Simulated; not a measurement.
# Formation energy of P_O in SiO₂

P on an O site (P_O) in SiO₂ (P3₁21), in a supercell of 72 atoms. The energies are r²SCAN results of an electronic-structure code. Formation energies are given with chemical potentials of the pure elements. For O that is the O-rich limit. Other conditions shift all charge states alike, by an amount that depends on the compounds of P too. The solid line is the lowest formation energy, dotted lines continue each charge state, and the slope is the charge.

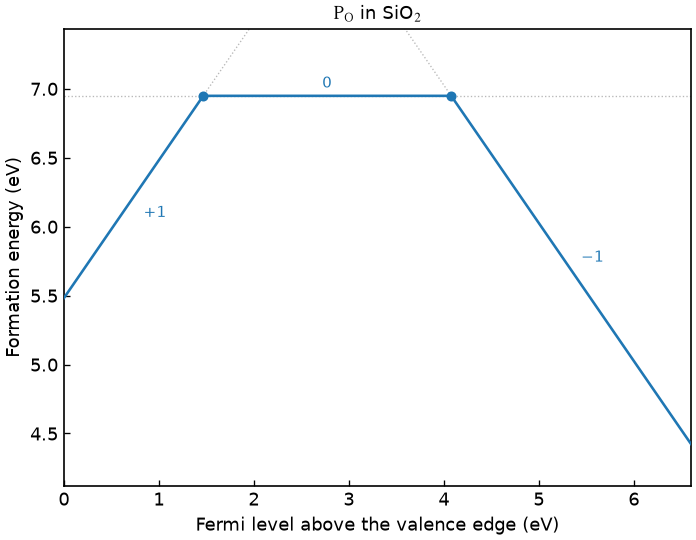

As the Fermi level rises through the gap, the lowest state goes +1 → 0 → −1. The transition levels are ε(+1/0) = 1.47 eV and ε(0/−1) = 4.08 eV, counted from the valence edge.

Charge states from +1 to −1 were run. Charged states carry corrections for the periodic images and the potential's zero, of up to 0.56 eV. The gap is 6.60 eV in r²SCAN, as a rule still less than the measured one. The chemical potential of P is that of the pure element; where a compound with the host's elements holds it more firmly, the true limit is lower, which raises all these energies alike and leaves the levels alone.

Unless a measurement is named, the values are calculated.

Measured cost of this study's runs, whether or not they are used above, all on 4 threads of Arm Neoverse V1, shared host:

| run | level | formula | atoms | charge | k-mesh | cutoff | runs | wall time |
| --- | --- | --- | --- | --- | --- | --- | --- | --- |
| relaxation of atoms | r2SCAN | Si24PO47 | 72 | -1 | 1×1×1 | 500 eV | 1 | 3.7 min |
| relaxation of atoms | r2SCAN, spin-polarised | Si24PO47 | 72 | 0 | 1×1×1 | 500 eV | 1 | 6.9 min |
| relaxation of atoms | r2SCAN | Si24PO47 | 72 | +1 | 1×1×1 | 500 eV | 1 | 3.7 min |
| relaxation of atoms | r2SCAN, spin-polarised | Si24PO47 | 72 | +1 | 1×1×1 | 500 eV | 1 | 7.5 min |
| relaxation of atoms and bands | r2SCAN | SiO2 | 9 | 0 | 2×2×2 | 500 eV | 1 | 85 s |
| SCF, from a saved state | r2SCAN | Si24PO47 | 72 | -1 | 2×2×2 | 500 eV | 1 | 2 min |
| SCF, from a saved state | r2SCAN, spin-polarised | Si24PO47 | 72 | 0 | 2×2×2 | 500 eV | 3 | 5.1 to 5.6 min each |
| SCF and fields at the nuclei, from a saved state | r2SCAN, spin-polarised | Si24PO47 | 72 | 0 | 2×2×2 | 500 eV | 1 | 4.2 min |
| SCF, from a saved state | r2SCAN | Si24PO47 | 72 | +1 | 2×2×2 | 500 eV | 1 | 2.3 min |
| SCF and fields at the nuclei, from a saved state | r2SCAN, spin-polarised | Si24PO47 | 72 | +1 | 2×2×2 | 500 eV | 1 | 4.6 min |
| SCF and bands | r2SCAN | SiO2 | 9 | 0 | 4×4×4 | 500 eV | 1 | 54 s |
| place-levels (post-processing) | r2SCAN | Si24PO47 | 72 | 0 | – | – | 1 | 0.53 s |

Each time is that of one step. Some steps read the files of earlier runs, which need not all be listed here.
